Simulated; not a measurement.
## Run report: MnGa₂₆P₂₇, field-gradient calculation (part 1 of 3)

The run: field-gradient calculation of MnGa₂₆P₂₇ (defect cell, 54 atoms in the cell). Method and program: DFT, PBEsol, plane waves, PAW, spin-polarised.

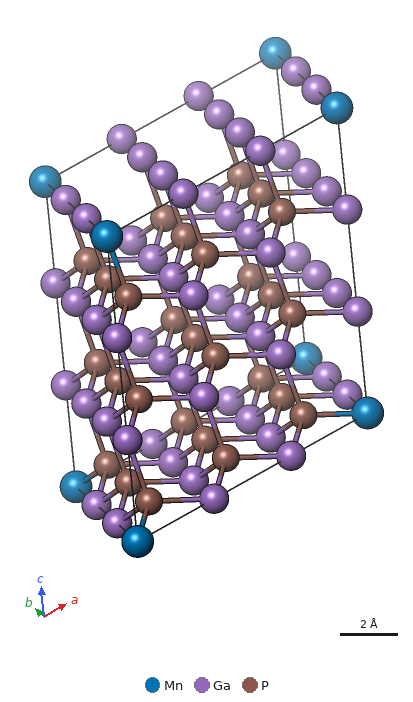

*The structure (ball-and-stick view of the cell of the calculation, seen slightly off an axis).*

### The input
```yaml
crystal:
  lattice:
    - [0.0, 8.17575, 8.17575]
    - [8.17575, 0.0, 8.17575]
    - [8.17575, 8.17575, 0.0]
  atoms:
    - { symbol: Mn, position: [0.0001943295, 0.0001943295, 0.0001943295], spin: 4.0 }
    - { symbol: Ga, position: [0.0003814455, 0.0003814455, 0.3326798689] }
    - { symbol: Ga, position: [0.0001970145, 0.0001970145, 0.6670887543] }
    - { symbol: Ga, position: [0.0003814455, 0.3326798689, 0.0003814455] }
    - { symbol: Ga, position: [8.87842e-05, 0.3334963895, 0.3334963895] }
    - { symbol: Ga, position: [0.0003047831, 0.3324665853, 0.6672402011] }
    - { symbol: Ga, position: [0.0001970145, 0.6670887543, 0.0001970145] }
    - { symbol: Ga, position: [0.0003047831, 0.6672402011, 0.3324665853] }
    - { symbol: Ga, position: [5.43247e-05, 0.6666675975, 0.6666675975] }
    - { symbol: Ga, position: [0.3326798689, 0.0003814455, 0.0003814455] }
    - { symbol: Ga, position: [0.3334963895, 8.87842e-05, 0.3334963895] }
    - { symbol: Ga, position: [0.3324665853, 0.0003047831, 0.6672402011] }
    - { symbol: Ga, position: [0.3334963895, 0.3334963895, 8.87842e-05] }
    - { symbol: Ga, position: [0.3334451248, 0.3334451248, 0.3334451248] }
    - { symbol: Ga, position: [0.3333635123, 0.3333635123, 0.6668294173] }
    - { symbol: Ga, position: [0.3324665853, 0.6672402011, 0.0003047831] }
    - { symbol: Ga, position: [0.3333635123, 0.6668294173, 0.3333635123] }
    - { symbol: Ga, position: [0.3333698855, 0.6667980168, 0.6667980168] }
    - { symbol: Ga, position: [0.6670887543, 0.0001970145, 0.0001970145] }
    - { symbol: Ga, position: [0.6672402011, 0.0003047831, 0.3324665853] }
    - { symbol: Ga, position: [0.6666675975, 5.43247e-05, 0.6666675975] }
    - { symbol: Ga, position: [0.6672402011, 0.3324665853, 0.0003047831] }
    - { symbol: Ga, position: [0.6668294173, 0.3333635123, 0.3333635123] }
    - { symbol: Ga, position: [0.6667980168, 0.3333698855, 0.6667980168] }
    - { symbol: Ga, position: [0.6666675975, 0.6666675975, 5.43247e-05] }
    - { symbol: Ga, position: [0.6667980168, 0.6667980168, 0.3333698855] }
    - { symbol: Ga, position: [0.6666954766, 0.6666954766, 0.6666954766] }
    - { symbol: P, position: [0.0824633893, 0.0824633893, 0.0824633893] }
    - { symbol: P, position: [0.0835423088, 0.0835423088, 0.4167088925] }
    - { symbol: P, position: [0.0821331838, 0.0821331838, 0.7534154633] }
    - { symbol: P, position: [0.0835423088, 0.4167088925, 0.0835423088] }
    - { symbol: P, position: [0.083573788, 0.4166909283, 0.4166909283] }
    - { symbol: P, position: [0.0834187636, 0.4164572311, 0.750268599] }
    - { symbol: P, position: [0.0821331838, 0.7534154633, 0.0821331838] }
    - { symbol: P, position: [0.0834187636, 0.750268599, 0.4164572311] }
    - { symbol: P, position: [0.083359779, 0.7500701864, 0.7500701864] }
    - { symbol: P, position: [0.4167088925, 0.0835423088, 0.0835423088] }
    - { symbol: P, position: [0.4166909283, 0.083573788, 0.4166909283] }
    - { symbol: P, position: [0.4164572311, 0.0834187636, 0.750268599] }
    - { symbol: P, position: [0.4166909283, 0.4166909283, 0.083573788] }
    - { symbol: P, position: [0.4167808269, 0.4167808269, 0.4167808269] }
    - { symbol: P, position: [0.4167439076, 0.4167439076, 0.7501024982] }
    - { symbol: P, position: [0.4164572311, 0.750268599, 0.0834187636] }
    - { symbol: P, position: [0.4167439076, 0.7501024982, 0.4167439076] }
    - { symbol: P, position: [0.4165592765, 0.7501506192, 0.7501506192] }
    - { symbol: P, position: [0.7534154633, 0.0821331838, 0.0821331838] }
    - { symbol: P, position: [0.750268599, 0.0834187636, 0.4164572311] }
    - { symbol: P, position: [0.7500701864, 0.083359779, 0.7500701864] }
    - { symbol: P, position: [0.750268599, 0.4164572311, 0.0834187636] }
    - { symbol: P, position: [0.7501024982, 0.4167439076, 0.4167439076] }
    - { symbol: P, position: [0.7501506192, 0.4165592765, 0.7501506192] }
    - { symbol: P, position: [0.7500701864, 0.7500701864, 0.083359779] }
    - { symbol: P, position: [0.7501506192, 0.7501506192, 0.4165592765] }
    - { symbol: P, position: [0.750044618, 0.750044618, 0.750044618] }
magnetization:
  spin_polarized: true
kpoints:
  mp_grid: { grid: [2, 2, 2] }
scf:
  occupations: { method: fermi_dirac, width: 0.01 }
  convergence: { dr2_threshold: 1.0e-09 }
hamiltonian:
  xc: pbesol
  pseudopotentials: { kind: paw }
output:
  forces: true
  stress: true
  populations: true
  efg:
    quadrupole_moments_barn: { Mn: 0.33, Ga: 0.107 }
    contact_densities: true
  write_density: true
  write_potential: true
  elf: true
  volumetric_format: npy
```

Hardware: 4 threads of Intel Xeon (Sapphire Rapids), 64 GiB of memory available, shared host.

Launch command:
```bash
dft run input.yaml --threads 4 --pin off --max-ram 10240MiB --backend cpu --events-out ev --progress --plain --runs-dir out
```

### What the program printed
```
Engine: dft, x86_64-unknown-linux-gnu
Pseudopotentials: kind: paw
Pseudopotential: Mn, paw, valence charge 15, recommended cutoff 420 eV (normal), Mn.paw
Pseudopotential: Ga, paw, valence charge 13, recommended cutoff 420 eV (normal), Ga.paw
Pseudopotential: P, paw, valence charge 5, recommended cutoff 420 eV (normal), P.paw
Functional definition: PBEsol
  exchange = pbesol_x
  correlation = pbesol_c
Crystal: 54 atoms, lattice volume = 1092.981 Å³
Basis set: ecut = 420 eV, 21331 PW (Γ), exchange–correlation on 160×160×160 points (8 copies of the dense FFT grid, shifted against one another)
Bands: 300, of which v1, the nominal top of the filled ones, is band 244 counted from 1 (243 counted from 0)
Symmetry: 6 space group operations
Space group: R3m (ITA 160), of the structure as read, at distance tolerance 1.0e-4 Å
Magnetic group: BNS 160.65 (UNI 1295), of the structure as read, at distance tolerance 1.0e-4 Å
k-points: 4 of 8
Non-local potential: Mn, projectors of the file, l = 0: 3, l = 1: 2, l = 2: 3, l = 3: 1
Non-local potential: Ga, projectors of the file, l = 0: 2, l = 1: 2, l = 2: 3, l = 3: 1
Non-local potential: P, projectors of the file, l = 0: 2, l = 1: 2, l = 2: 2
PAW form: soft (Blöchl's): semilocal exchange-correlation on the pseudo side does not see the compensation charge
PAW frozen core: Mn, regenerated for the run's functional, and the local potential with it (the file was generated under x = pbe(κ = 0.804, μ = 0.2195149727645171), c = pbe(β = 0.06672455060314922))
PAW frozen core: Ga, regenerated for the run's functional, and the local potential with it (the file was generated under x = pbe(κ = 0.804, μ = 0.2195149727645171), c = pbe(β = 0.06672455060314922))
PAW frozen core: P, regenerated for the run's functional, and the local potential with it (the file was generated under x = pbe(κ = 0.804, μ = 0.2195149727645171), c = pbe(β = 0.06672455060314922))
PAW one-centre angular grid: Mn, 590 points (default); XC on 64 Gauss nodes
PAW one-centre angular grid: Ga, 590 points (default); XC on 64 Gauss nodes
PAW one-centre angular grid: P, 110 points (default); XC on 64 Gauss nodes
Initial density: superposition of atomic densities (chi_scale 0.1, normalization cell, long waves kept (reshape's long-wave potential 0.18 eV rms))
Starting moments: Σ|m| = 4 μB on 1 of 54 sites
Initial wavefunctions: pseudopotential atomic-orbital guess
Functional: x = pbesol(κ = 0.804, μ = 0.12345679012345678), c = pbesol(β = 0.046)
SCF iter   1: F=—  HF=-121200.595550 eV  |F-HF|=—  |Δ(HF+E_count)|=         —  Δρ=2.53e-2 (↑2.53e-2 ↓2.40e-2)  dr2=4.16e1  dr2_m=5.73e-2  M=4.746 μB ∫|m|=4.753 μB  β_m=0.30  ethr=3.10e-3  ⟨swp⟩=7.1  Hψ=9754  notcnv=0  defer=18
Mixer restart at iter 1: flushing history
preconditioner: auto → Resta (q_TF=auto, 2.385 Å⁻¹)  ε∞=4.6  [insulator: Δε(μ)=0.062 eV  Ē_g=12.993 eV  σ=0.010 eV  W_gap=0.71  n_scr=258 (ndim 8)  ℏωp=24.6 eV  f_vac=0.000  D(μ)=18.89/eV (n_scr^D=112)  ε∞_Penn≈4.6]
spin=Collinear: Resta preconditioning applied to the charge; magnetization (m = ρ↑ − ρ↓) channel mixes plain (no charge-response kernel on spin).
SCF iter   2: F=—  HF=-121196.253643 eV  |F-HF|=—  |Δ(HF+E_count)|=    4.34e0  Δρ=1.66e-2 (↑1.60e-2 ↓1.66e-2)  dr2=1.28e1  dr2_m=8.69e-2  M=4.000 μB ∫|m|=4.333 μB  β_m=0.44  ethr=3.10e-3  ⟨swp⟩=3.5  Hψ=4805  notcnv=0  defer=397
SCF iter   3: F=—  HF=-121193.498518 eV  |F-HF|=—  |Δ(HF+E_count)|=    2.76e0  Δρ=8.38e-3 (↑8.38e-3 ↓8.01e-3)  dr2=3.23e0  dr2_m=8.77e-3  M=4.000 μB ∫|m|=4.375 μB  β_m=0.47  ethr=2.62e-3  ⟨swp⟩=2.8  Hψ=4034  notcnv=0  defer=383
SCF iter   4: F=—  HF=-121193.114561 eV  |F-HF|=—  |Δ(HF+E_count)|=   3.84e-1  Δρ=3.10e-3 (↑3.10e-3 ↓2.21e-3)  dr2=2.74e-1  dr2_m=7.74e-3  M=4.000 μB ∫|m|=4.378 μB  β_m=0.53  ethr=6.62e-4  ⟨swp⟩=3.5  Hψ=4534  notcnv=0  defer=381
SCF iter   5: F=—  HF=-121193.117897 eV  |F-HF|=—  |Δ(HF+E_count)|=   3.34e-3  Δρ=9.13e-4 (↑9.01e-4 ↓9.13e-4)  dr2=5.10e-2  dr2_m=1.23e-4  M=4.000 μB ∫|m|=4.387 μB  β_m=0.59  ethr=5.61e-5  ⟨swp⟩=2.8  Hψ=4720  notcnv=0  defer=381
SCF iter   6: F=—  HF=-121193.129107 eV  |F-HF|=—  |Δ(HF+E_count)|=   1.12e-2  Δρ=4.14e-4 (↑3.14e-4 ↓4.14e-4)  dr2=6.84e-3  dr2_m=1.96e-4  M=4.000 μB ∫|m|=4.395 μB  β_m=0.80  ethr=1.04e-5  ⟨swp⟩=3.5  Hψ=4645  notcnv=0  defer=381
SCF iter   7: F=—  HF=-121193.133209 eV  |F-HF|=—  |Δ(HF+E_count)|=   4.10e-3  Δρ=1.87e-4 (↑1.87e-4 ↓9.78e-5)  dr2=1.34e-3  dr2_m=4.63e-5  M=4.000 μB ∫|m|=4.400 μB  β_m=0.78  ethr=1.40e-6  ⟨swp⟩=3.2  Hψ=4438  notcnv=0  defer=381
SCF iter   8: F=—  HF=-121193.133332 eV  |F-HF|=—  |Δ(HF+E_count)|=   1.22e-4  Δρ=1.19e-4 (↑1.19e-4 ↓7.62e-5)  dr2=4.48e-4  dr2_m=6.48e-6  M=4.000 μB ∫|m|=4.400 μB  β_m=0.87  ethr=2.75e-7  ⟨swp⟩=2.0  Hψ=4321  notcnv=0  defer=381
SCF iter   9: F=—  HF=-121193.133369 eV  |F-HF|=—  |Δ(HF+E_count)|=   3.77e-5  Δρ=2.62e-5 (↑2.62e-5 ↓1.84e-5)  dr2=1.37e-5  dr2_m=1.22e-6  M=4.000 μB ∫|m|=4.398 μB  β_m=0.78  ethr=9.19e-8  ⟨swp⟩=2.0  Hψ=4376  notcnv=0  defer=381
SCF iter  10: F=—  HF=-121193.133368 eV  |F-HF|=—  |Δ(HF+E_count)|=   1.84e-6  Δρ=2.00e-5 (↑2.00e-5 ↓7.30e-6)  dr2=6.12e-6  dr2_m=6.87e-7  M=4.000 μB ∫|m|=4.398 μB  β_m=0.72  ethr=2.80e-9  ⟨swp⟩=2.0  Hψ=4321  notcnv=0  defer=381
SCF iter  11: F=—  HF=-121193.133367 eV  |F-HF|=—  |Δ(HF+E_count)|=   6.90e-7  Δρ=6.83e-6 (↑6.83e-6 ↓2.29e-6)  dr2=8.46e-7  dr2_m=6.83e-8  M=4.000 μB ∫|m|=4.398 μB  β_m=0.86  ethr=1.25e-9  ⟨swp⟩=2.0  Hψ=4345  notcnv=0  defer=381
SCF iter  12: F=—  HF=-121193.133367 eV  |F-HF|=—  |Δ(HF+E_count)|=   1.67e-7  Δρ=5.32e-7 (↑5.32e-7 ↓5.27e-7)  dr2=2.00e-8  dr2_m=1.21e-10  M=4.000 μB ∫|m|=4.398 μB  β_m=0.93  ethr=1.73e-10  ⟨swp⟩=2.4  Hψ=4474  notcnv=0  defer=381
SCF iter  13: F=—  HF=-121193.133367 eV  |F-HF|=—  |Δ(HF+E_count)|=   1.09e-8  Δρ=2.39e-7 (↑2.33e-7 ↓2.39e-7)  dr2=3.60e-9  dr2_m=7.71e-12  M=4.000 μB ∫|m|=4.398 μB  β_m=0.96  ethr=4.09e-12  ⟨swp⟩=3.0  Hψ=4538  notcnv=0  defer=381
SCF iter  14: F=—  HF=-121193.133367 eV  |F-HF|=—  |Δ(HF+E_count)|=   1.30e-9  Δρ=1.17e-7 (↑1.17e-7 ↓9.62e-8)  dr2=6.44e-10  dr2_m=4.56e-12  M=4.000 μB ∫|m|=4.398 μB  β_m=0.87  ethr=1.00e-12  ⟨swp⟩=2.0  Hψ=4334  notcnv=0  defer=381
SCF iter  15: F=-121193.133367 eV  HF=-121193.133367 eV  |F-HF|=3.20e-10  |Δ(HF+E_count)|=  1.46e-10  Δρ=6.97e-8 (↑5.41e-8 ↓6.97e-8)  dr2=2.42e-10  dr2_m=1.55e-12  M=4.000 μB ∫|m|=4.398 μB  ethr=1.00e-12  ⟨swp⟩=16.1  Hψ=18951  notcnv=0
SCF 1 converged in 15 iterations: F = -121193.133367 eV  dr2 = 2.42e-10
  greatest PAW one-centre occupation: 1.002 electrons in one spin orbital (limit 2), on the Mn atom at site 0 (counted from 0), in its partial waves of l = 1
```

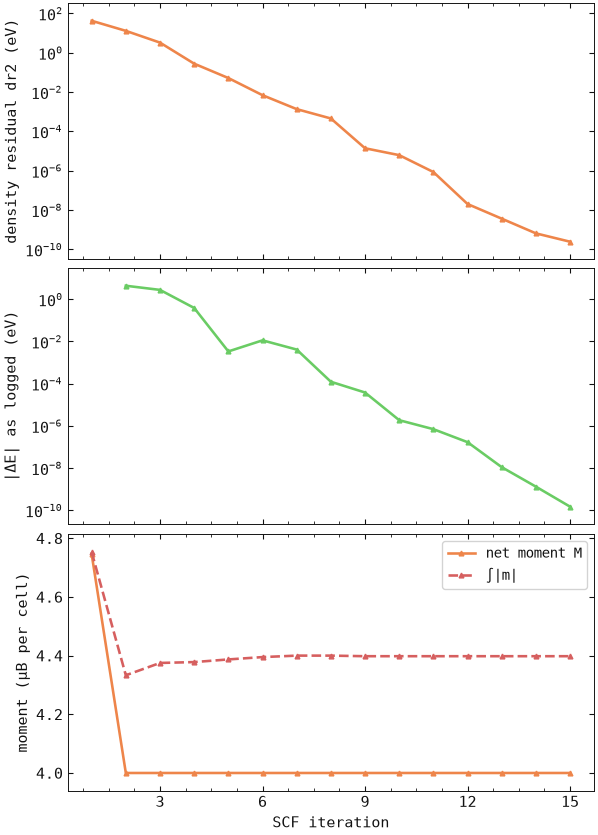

*Convergence of the self-consistent field: density residual dr2, size of the energy change and magnetic moment against the SCF iteration.*

The residual falls at every step. The net moment goes from 4.7 to 4.0 μB per cell.

```
SCF converged after 15 iterations
Magnetization: 4.0000 μB (246.0000 up, 242.0000 down)
Absolute magnetization: 4.3959 μB (∫|ρ↑−ρ↓|, with the PAW one-centre terms)
Spin contamination: 0.2901 ħ² per cell (⟨S²⟩ above its minimum at these occupations)
Per-site moments (μB) at R_I (Å): [(3.2727726221657547, 0.9610158261200018), (0.008101453434670555, 0.9739970840744602), (0.008270856255668398, 0.9740532092680286), (0.008101453434670449, 0.9739970840744602), (-5.9455841532864e-5, 0.9730659628032899), (0.008102666968575924, 0.9740773271406415), (0.00827085625566836, 0.9740532092680286), (0.008102666968575563, 0.9740773271406415), (-0.00028064498196913765, 0.9735938467228558), (0.008101453434670199, 0.9739970840744602), (-5.945584153277934e-5, 0.9730659628032899), (0.00810266696857595, 0.9740773271406415), (-5.9455841532832153e-5, 0.9730659628032899), (-4.2689375724894465e-5, 0.9730550158791078), (7.52711922477797e-5, 0.9733412593623224), (0.008102666968575959, 0.9740773271406415), (7.5271192247669e-5, 0.9733412593623224), (8.166179403734135e-5, 0.9731456255283132), (0.008270856255669522, 0.9740532092680286), (0.008102666968575763, 0.9740773271406415), (-0.0002806449819690762, 0.9735938467228558), (0.008102666968575927, 0.9740773271406415), (7.527119224807512e-5, 0.9733412593623224), (8.166179403781993e-5, 0.9731456255283132), (-0.00028064498196925795, 0.9735938467228558), (8.166179403733873e-5, 0.9731456255283132), (-0.00027319595432449026, 0.9737406697670047), (-0.0162051141173651, 0.961122430839506), (0.0011411951158481156, 0.9733773468434114), (-0.018431801562007473, 0.9610158261200018), (0.001141195115848187, 0.9733773468434114), (0.00046085720991758734, 0.9730550158791078), (-0.0018283426319190116, 0.9733412593623224), (-0.018431801562007515, 0.9610158261200018), (-0.0018283426319190446, 0.9733412593623224), (-0.001819920140088267, 0.973595492235508), (0.0011411951158481655, 0.9733773468434114), (0.00046085720991756413, 0.9730550158791078), (-0.0018283426319190626, 0.9733412593623224), (0.0004608572099177718, 0.9730550158791078), (-0.0011019211817833682, 0.9735836628349187), (-0.0011547613322442278, 0.9735028152734501), (-0.0018283426319191409, 0.9733412593623224), (-0.0011547613322444306, 0.9735028152734501), (-0.001840723071120846, 0.9731456255283132), (-0.018431801562007077, 0.9610158261200018), (-0.0018283426319189492, 0.9733412593623224), (-0.001819920140088176, 0.973595492235508), (-0.0018283426319189288, 0.9733412593623224), (-0.0011547613322442647, 0.9735028152734501), (-0.001840723071120632, 0.9731456255283132), (-0.001819920140088278, 0.973595492235508), (-0.0018407230711207274, 0.9731456255283132), (-0.001738643271016222, 0.9735938467228558)]
Free energy (F): -121193.133367 eV
Harris-Foulkes:  -121193.133367 eV  (|F-HF|=3.20e-10)
Internal energy: -121193.126792 eV  (E = F + TS)
E sigma→0 (E₀):  -121193.130080 eV
Entropy (-TS):   -0.006575 eV (-0.122 meV/atom)
Fermi energy:    7.315459 eV
--- Per-component energies (eV) ---
  E_band       = -1908.067183
  E_kinetic    = 5208.897468
  E_local      = -59985.259438  (includes V_loc(G=0)·N_el)
  E_nonlocal   = 12243.788877
  E_hartree    = 27560.724334
  E_xc         = -3542.171405
  E_vxc        = -3295.924284  (∫ρ·V_xc dr)
  E_paw        = -66922.636340  (= ΣΔE_a)
  E_vpaw       = -11201.015803  (= ΣTr[D̂ρ^β])
  E_aug_tail   = -0.002767  (compensation charges beyond the density's cutoff)
  E_ewald      = -35780.319190
  E_core_change = 23.851668  (= ΣΔE_core)
  E_smearing   = -0.006575  (= −TS)
  E_closure    = 0.000000  (closes the sum)
  Σ components = -121193.133367   (vs F -121193.133367, Δ=0.00e0)
--- Forces (eV/Å), atoms counted from 1 ---
  atom   1  Mn    -0.00022792    -0.00022792    -0.00022792
  atom   2  Ga    -0.00405419    -0.00405419     0.00287083
  atom   3  Ga     0.00231768     0.00231768     0.00094458
  atom   4  Ga    -0.00405419     0.00287083    -0.00405419
  atom   5  Ga    -0.00520178    -0.00204702    -0.00204702
  atom   6  Ga    -0.00165951    -0.00085554     0.00059695
  atom   7  Ga     0.00231768     0.00094458     0.00231768
  atom   8  Ga    -0.00165951     0.00059695    -0.00085554
  atom   9  Ga    -0.00675984     0.00209875     0.00209875
  atom  10  Ga     0.00287083    -0.00405419    -0.00405419
  atom  11  Ga    -0.00204702    -0.00520178    -0.00204702
  atom  12  Ga    -0.00085554    -0.00165951     0.00059695
  atom  13  Ga    -0.00204702    -0.00204702    -0.00520178
  atom  14  Ga     0.00229396     0.00229396     0.00229396
  atom  15  Ga    -0.00042093    -0.00042093     0.00178109
  atom  16  Ga    -0.00085554     0.00059695    -0.00165951
  atom  17  Ga    -0.00042093     0.00178109    -0.00042093
  atom  18  Ga    -0.00396257    -0.00505703    -0.00505703
  atom  19  Ga     0.00094458     0.00231768     0.00231768
  atom  20  Ga     0.00059695    -0.00165951    -0.00085554
  atom  21  Ga     0.00209875    -0.00675984     0.00209875
  atom  22  Ga     0.00059695    -0.00085554    -0.00165951
  atom  23  Ga     0.00178109    -0.00042093    -0.00042093
  atom  24  Ga    -0.00505703    -0.00396257    -0.00505703
  atom  25  Ga     0.00209875     0.00209875    -0.00675984
  atom  26  Ga    -0.00505703    -0.00505703    -0.00396257
  atom  27  Ga     0.00180505     0.00180505     0.00180505
  atom  28  P     -0.02912200    -0.02912200    -0.02912200
  atom  29  P      0.00058953     0.00058953    -0.00754976
  atom  30  P      0.02572095     0.02572095    -0.01917953
  atom  31  P      0.00058953    -0.00754976     0.00058953
  atom  32  P      0.01806451    -0.00151411    -0.00151411
  atom  33  P      0.00062181    -0.00582922    -0.00359532
  atom  34  P      0.02572095    -0.01917953     0.02572095
  atom  35  P      0.00062181    -0.00359532    -0.00582922
  atom  36  P      0.00913658     0.00431877     0.00431877
  atom  37  P     -0.00754976     0.00058953     0.00058953
  atom  38  P     -0.00151411     0.01806451    -0.00151411
  atom  39  P     -0.00582922     0.00062181    -0.00359532
  atom  40  P     -0.00151411    -0.00151411     0.01806451
  atom  41  P     -0.00048753    -0.00048753    -0.00048753
  atom  42  P      0.00037935     0.00037935     0.00305183
  atom  43  P     -0.00582922    -0.00359532     0.00062181
  atom  44  P      0.00037935     0.00305183     0.00037935
  atom  45  P      0.01224671     0.00004743     0.00004743
  atom  46  P     -0.01917953     0.02572095     0.02572095
  atom  47  P     -0.00359532     0.00062181    -0.00582922
  atom  48  P      0.00431877     0.00913658     0.00431877
  atom  49  P     -0.00359532    -0.00582922     0.00062181
  atom  50  P      0.00305183     0.00037935     0.00037935
  atom  51  P      0.00004743     0.01224671     0.00004743
```

The run behind this (54 atoms in its input) took 92 s (wall time) on 4 threads of Intel Xeon Platinum 8488C (Sapphire Rapids). The machine was shared, so the time is rough. The program was a development build.
